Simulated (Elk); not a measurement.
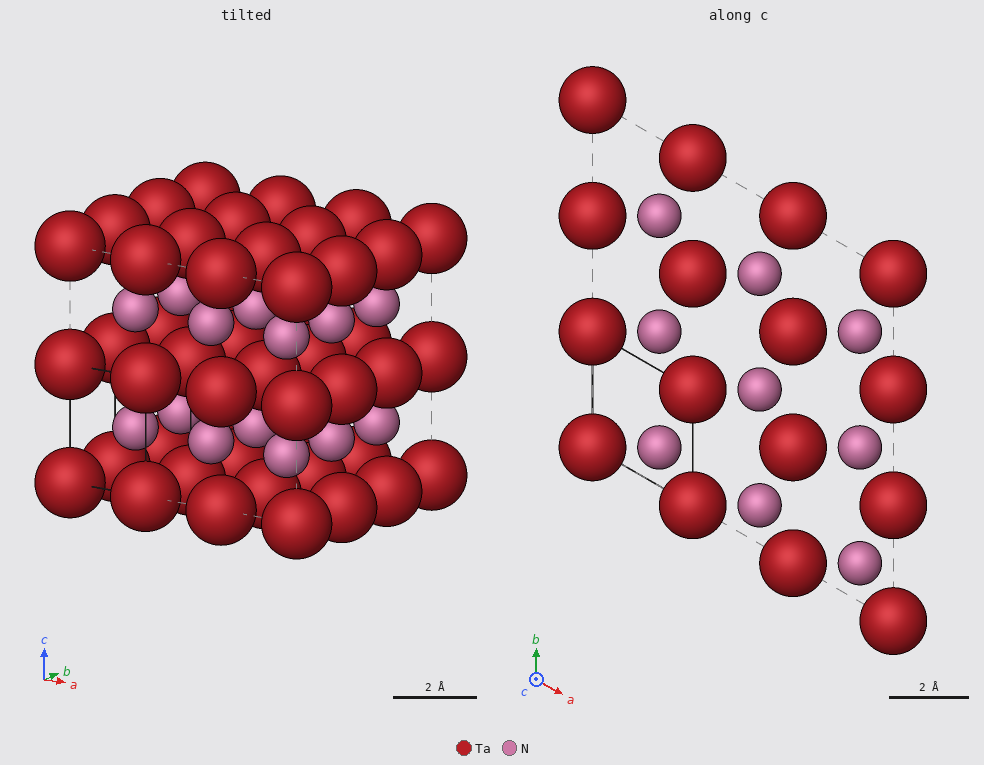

The figure gives a spheres-only picture of the atoms, viewed slightly off an axis and along the c axis. The solid frame is a single conventional unit cell within a 3×3×2 block.

- Composition: TaN.
- The atoms follow space group P-6m2 (No. 187); the Bravais lattice is primitive hexagonal.
- The structure type is tungsten carbide (WC) type.
- Atoms per cell: 2 (1 Ta, 1 N).
- Around each Ta lie eight Ta and six N (about 2.9 Å to Ta, 2.2 Å to N). About every N there are six Ta in a trigonal prismatic arrangement at about 2.2 Å.

Its origin is a structure as deposited in the Crystallography Open Database. Earlier steps of the study may have refined or changed the cell and positions. It was set up as input for a calculation with Elk.

Cost: the Elk run behind this (2 atoms in its input) lasted 1.7 min of wall time on one thread (processor not recorded).
